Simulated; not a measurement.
**Single-point calculation, with input and output: NaBHS (charge −1)**

- system: NaBHS, charge −1
- method: RKS PBE-D4/def2-TZVPPD

The geometry comes from this level: PBE0-D4/def2-TZVPD.

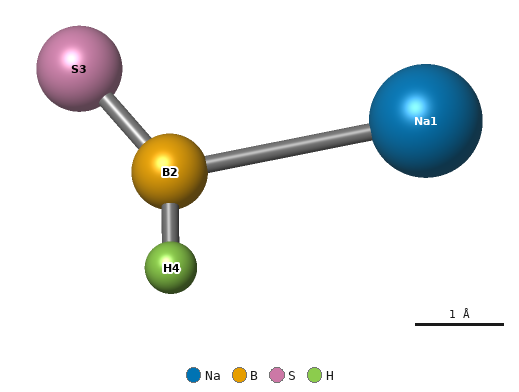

Fig. 1: The structure (ball-and-stick view, seen at a tilt; atoms are numbered from 1 in the order of the input). Sticks mark near contacts. Bond lengths as drawn: B–H 1.19 Å, B–Na 2.99 Å and B–S 1.66 Å.

### The input
```yaml
crystal:
  periodic: [false, false, false]
  atoms:
    - {symbol: Na, position_ang: [1.094080, -1.291982, 2.001773]}
    - {symbol: B, position_ang: [-0.139731, 0.180181, -0.293565]}
    - {symbol: S, position_ang: [0.750535, 0.298386, -1.693799]}
    - {symbol: H, position_ang: [-1.185243, 0.491029, 0.186828]}
basis:
  gaussian: {orbitals: "def2-TZVPPD.json"}
total_charge: -1
hamiltonian: {xc: pbe, dispersion: d4}
```

Machine: 2 threads of Arm Neoverse V2, 108 GiB of memory available, shared host.

Command:
```bash
dft run in.yaml --threads 2 --pin off --events-out ev --progress --plain --max-ram 4352MiB
```

### Log
```
Functional definition: PBE
  name "PBE"
  cite "Perdew, Burke & Ernzerhof, Phys. Rev. Lett. 77, 3865 (1996) doi:10.1103/PhysRevLett.77.3865"
  parent pbe
  parameter kappa = 0.804
  parameter beta = 0.06672455060314922
  exchange = pbe_x(kappa = kappa, mu = beta*pi^2/3)
  correlation = pbe_c(beta = beta)
860 factors; their error is unknown
mean field evaluation 1: about -15930.3302 eV, gradient 3.9e1 eV
mean field evaluation 2: about -15912.5647 eV, gradient 8.2e1 eV
mean field evaluation 4: about -15933.8878 eV, gradient 1.9e1 eV
mean field evaluation 8: about -15936.5384 eV, gradient 1.5e-1 eV
mean field evaluation 16: about -15936.5170 eV, gradient 8.0e-4 eV
mean field -15936.51698048 eV, -585.6561968735 hartree, gradient 5.8e-5 eV, S^2 0.000000; 0 other end points of the search recorded, 0 dependent functions left out
reference -15936.51704265 eV, -585.6561991580 hartree; 17, 17 occupied and 123, 123 virtual orbitals, 860 factors
Total energy: -15936.67358378 eV, -585.6619519385 hartree
```

### Summary

- outcome: converged
- total energy: −15936.6736 eV
- mean-field energy: −15936.5170 eV
- dispersion energy: −0.1565 eV
- SCF solution under orbital rotations: stable
- wall time: 1.8 s (CPU time 3.4 s)
- peak memory: 0.18 GiB
